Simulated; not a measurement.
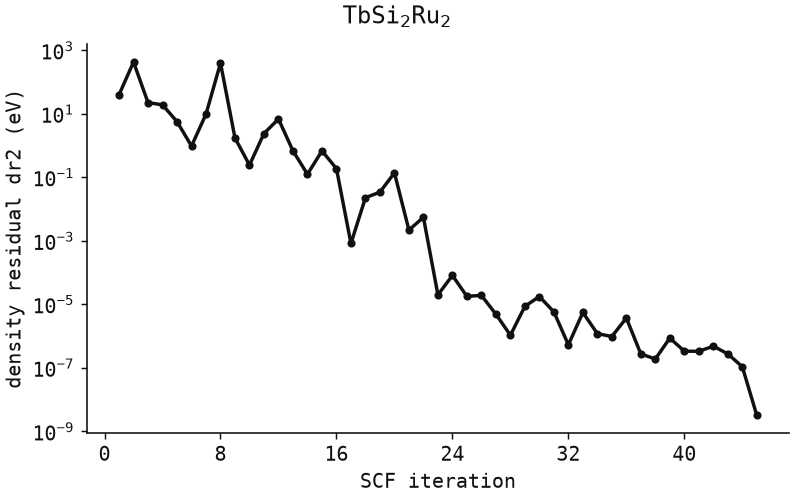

The plot shows the SCF iterations of a calculation: density residual dr2. dr2 is the charge part; the magnetisation has a residual of its own.

System: TbSi$_{2}$Ru$_{2}$ (I4/mmm, 5 atoms in the cell).
Method: DFT, PBE, PAW, plane waves, scalar-relativistic; cutoff 420 eV, 6×6×7 k-mesh, Fermi–Dirac smearing of 0.1 eV, collinear spins.
Setting under test: whole orbital fillings typed (Tb3 1 up 7 down), symmetry off, no search for lower states.

> Did the calculation converge?

Converged, in 45 iterations. The residual falls unevenly and jumps up by a factor of two or more 15 times on the way down, most sharply at step 8 (by a factor of about 40). The program keeps the magnetisation out of the quasi-Newton mixer until iteration 6 and then restarts the mixer with it. The state reached needn't be the lowest one.

Cost: the run behind this (5 atoms in its input) took 2.8 min on 2 threads (processor not recorded). The program was a development build.
